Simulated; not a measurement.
# LuAu2 (I4/mmm): equation of state with a fit from a Python script

Where is the equilibrium volume of LuAu2 (I4/mmm), and how stiff is it? The task is an equation of state with a fit, for LuAu2 (I4/mmm).

All numbers are computed with the Python package of the program. Level of theory: DFT r2SCAN, plane waves, PAW.

**1. Starting point**

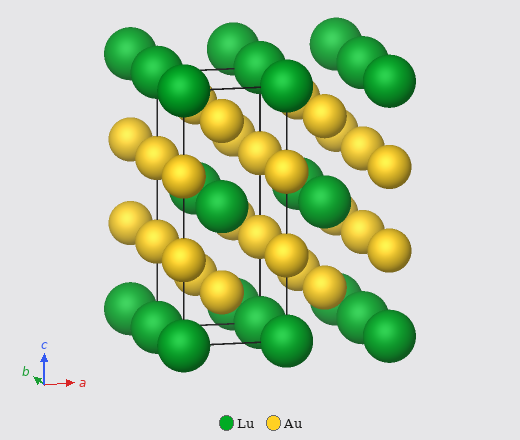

The structure that the script starts from, seen slightly off an axis (lutetium green, gold amber). 2×2×1 cells are drawn. The cell is the conventional one. Atoms on cell faces are repeated.

The script holds or builds the structure itself.

**2. Script**

Input file eos_luau2.py:

```python
"""Equation of state of LuAu2."""

import dft as az
from ase.eos import EquationOfState
from ase.units import GPa
import numpy as np

vectors0 = np.array([
    [-1.822469, 1.822469, 4.448706],
    [1.822469, -1.822469, 4.448706],
    [1.822469, 1.822469, -4.448706],
])
sites = [
    ("Lu", (0.0, 0.0, 0.0)),
    ("Au", (0.663942, 0.663942, 0.0)),
    ("Au", (0.336058, 0.336058, 0.0)),
]


def crystal_on(cell):
    crystal = az.Crystal(lattice=az.Lattice.of(cell))
    for symbol, position in sites:
        crystal = crystal.atom(symbol, position)
    return crystal

# uniform scaling of the cell
volumes, energies, pressures = [], [], []
for scale in np.linspace(0.94, 1.06, 7):
    cell = vectors0 * scale ** (1 / 3)
    calc = (
        crystal_on(cell).calculation()
        .functional(az.Functional.R2SCAN)
        .pseudopotentials("paw")
        .occupations("fermi_dirac", width=0.05)
        .basis(600)
        .kpoints(11, 11, 11)
        .stress()
    )
    r = calc.run().report
    volumes.append(abs(np.linalg.det(cell)) / len(sites))
    energies.append(r["free_energy_ev"] / len(sites))
    pressures.append(np.trace(r["stress_gpa"]) / 3)
    print(f"V = {volumes[-1]:8.4f} A^3/atom  F = {energies[-1]:.5f} eV/atom  P = {pressures[-1]:8.3f} GPa")

eos = EquationOfState(volumes, energies, eos="sj")
v0, e0, bulk = eos.fit()
print(f"V0 = {v0:.4f} A^3/atom, E0 = {e0:.5f} eV/atom, B = {bulk / GPa:.1f} GPa")
eos.plot("eos.png")
```

**3. What the engine is handed**

The engine receives this input (first run):

```yaml
crystal:
  lattice:
    - [-1.7852653159647405, 1.7852653159647405, 4.35789059935957]
    - [1.7852653159647405, -1.7852653159647405, 4.35789059935957]
    - [1.7852653159647405, 1.7852653159647405, -4.35789059935957]
  atoms:
    - { symbol: Lu, position: [0.0, 0.0, 0.0] }
    - { symbol: Au, position: [0.663942, 0.663942, 0.0] }
    - { symbol: Au, position: [0.336058, 0.336058, 0.0] }
basis:
  ecutwfc: 600.0
kpoints:
  mp_grid:
    grid: [11, 11, 11]
hamiltonian:
  xc: r2scan
  pseudopotentials:
    kind: paw
scf:
  occupations:
    method: fermi_dirac
    width: 0.05
output:
  stress: true
```

**4. The run**

Run with:

```sh
$ python eos_luau2.py
```

What it wrote:

```text
V =  18.5191 A^3/atom  F = -13691.12816 eV/atom  P =    9.585 GPa
V =  18.9132 A^3/atom  F = -13691.14752 eV/atom  P =    6.222 GPa
V =  19.3072 A^3/atom  F = -13691.15908 eV/atom  P =    3.237 GPa
V =  19.7012 A^3/atom  F = -13691.16372 eV/atom  P =    0.588 GPa
V =  20.0952 A^3/atom  F = -13691.16221 eV/atom  P =   -1.763 GPa
V =  20.4893 A^3/atom  F = -13691.15526 eV/atom  P =   -3.848 GPa
V =  20.8833 A^3/atom  F = -13691.14348 eV/atom  P =   -5.696 GPa
V0 = 19.7953 A^3/atom, E0 = -13691.16389 eV/atom, B = 121.8 GPa
```

Run time: 5.3 min. Hardware: 1 thread of Arm Neoverse V2, shared host; peak memory 1.1 GiB.

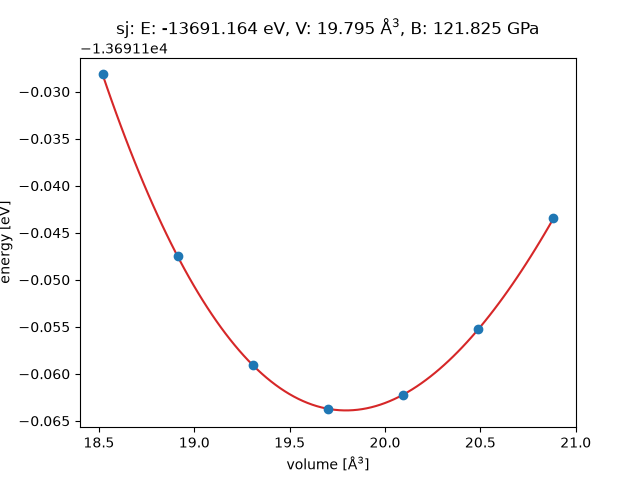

eos.png, as the script drew it.

**5. Inputs of later runs**

The engine's inputs for some of the other runs:

Run 2, against run 1:

```diff
@@ -3,3 +3,3 @@
-    - [-1.7852653159647405, 1.7852653159647405, 4.35789059935957]
-    - [1.7852653159647405, -1.7852653159647405, 4.35789059935957]
-    - [1.7852653159647405, 1.7852653159647405, -4.35789059935957]
+    - [-1.7978380211571907, 1.7978380211571907, 4.3885809809385625]
+    - [1.7978380211571907, -1.7978380211571907, 4.3885809809385625]
+    - [1.7978380211571907, 1.7978380211571907, -4.3885809809385625]
```

Run 4, against run 1:

```diff
@@ -3,3 +3,3 @@
-    - [-1.7852653159647405, 1.7852653159647405, 4.35789059935957]
-    - [1.7852653159647405, -1.7852653159647405, 4.35789059935957]
-    - [1.7852653159647405, 1.7852653159647405, -4.35789059935957]
+    - [-1.822469, 1.822469, 4.448706]
+    - [1.822469, -1.822469, 4.448706]
+    - [1.822469, 1.822469, -4.448706]
```

Run 7, against run 1:

```diff
@@ -3,3 +3,3 @@
-    - [-1.7852653159647405, 1.7852653159647405, 4.35789059935957]
-    - [1.7852653159647405, -1.7852653159647405, 4.35789059935957]
-    - [1.7852653159647405, 1.7852653159647405, -4.35789059935957]
+    - [-1.858212760866994, 1.858212760866994, 4.535957680786648]
+    - [1.858212760866994, -1.858212760866994, 4.535957680786648]
+    - [1.858212760866994, 1.858212760866994, -4.535957680786648]
```

**6. The runs side by side**

From the records of these 7 runs:

| run | volume (Å³/atom) | energy from run 4 (meV/atom) | pressure (GPa) | SCF cycles | CPU time (s) |
| --- | --- | --- | --- | --- | --- |
| 1 | 18.519 | 35.55 | 9.59 | 9 | 46 |
| 2 | 18.913 | 16.20 | 6.22 | 9 | 47 |
| 3 | 19.307 | 4.64 | 3.24 | 9 | 47 |
| 4 | 19.701 | 0.00 | 0.59 | 9 | 48 |
| 5 | 20.095 | 1.50 | -1.76 | 9 | 42 |
| 6 | 20.489 | 8.45 | -3.85 | 8 | 42 |
| 7 | 20.883 | 20.24 | -5.70 | 9 | 42 |

Energies are free energies F = E - TS of the smeared occupations. 

**7. Outcome**

| quantity | value |
| --- | --- |
| runs compared | 7 |
| range of energy | 35.55 meV/atom |
| lowest point, volume (Å³/atom) | 19.701 |
| equilibrium volume (fit) | 19.80 Å³/atom |
| bulk modulus (fit) | 122 GPa |

What this shows: A third-order Birch-Murnaghan fit through the 7 points (the script's own form differs a little) has its minimum at 19.80 Å³ an atom, 0.5 % above the typed cell, with a bulk modulus of 122 GPa and dB/dP = 5.0. From that minimum the energy rises by 35.7 meV an atom on the compressed side and 20.4 meV on the expanded side. Shape and fractional positions are held along the curve, so the bulk modulus is an upper value where they are free to relax, by a factor of two or more in layered or hydrogen-bonded cells. Pressure is positive in compression. Spin-orbit coupling, which matters for elements this heavy, is left out. This cell is a computed structure, which may not be the phase found in nature.
